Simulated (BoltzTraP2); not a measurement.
# Sr₂NH: Seebeck coefficient across the gap

Sr₂NH in the trigonal space group R3̄m, with a = 3.766 Å and c = 18.730 Å. Bands from the unnamed code with PBEsol, interpolated and summed by BoltzTraP2 with a constant relaxation time.

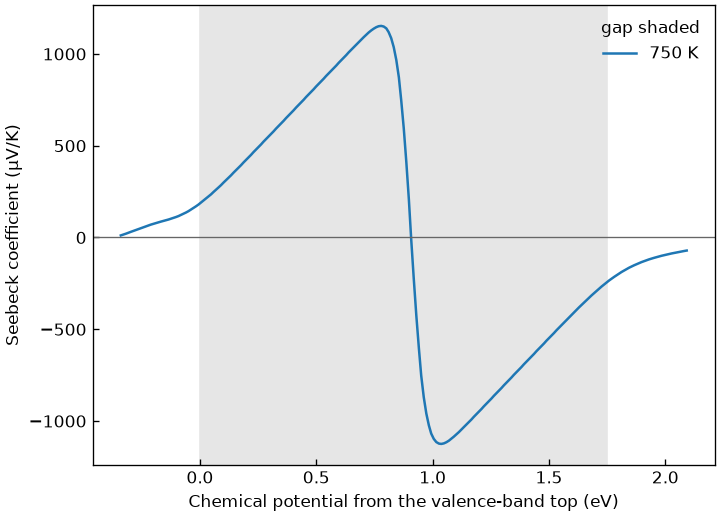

At 750 K S reaches 1153 µV/K on the hole side of the gap and −1125 µV/K on the electron side. It passes through zero at 0.91 eV, where the parts of holes and electrons cancel, close to the middle of the gap. The rule of Goldsmid and Sharp, E_g ≈ 2e|S|T at the largest |S|, gives 1.73 eV; the gap of these bands is 1.75 eV. PBEsol tends to make gaps too small, and the peaks with them. The structure is taken as given: this run doesn't tell whether it is the form that the compound takes at room conditions.

Unless a measurement is named, the values are calculated.

Wall times in the study that this comes from, which may hold more runs than are used here (PBEsol, Sr2HN, 4 atoms), all on 2 threads of Arm Neoverse V2, shared host:

| program | run | k-mesh | cutoff | dense mesh | wall time |
| --- | --- | --- | --- | --- | --- |
| unnamed code | cell relaxation | 9×9×9 | 420 eV | – | 6.4 s |
| unnamed code | SCF, dense-mesh levels and bands, from a saved state | 9×9×9 | 420 eV | 18×18×18 | 18 s |
| BoltzTraP2 | BoltzTraP2 interpolation and integration | – | – | 18×18×18 | 5.2 s |
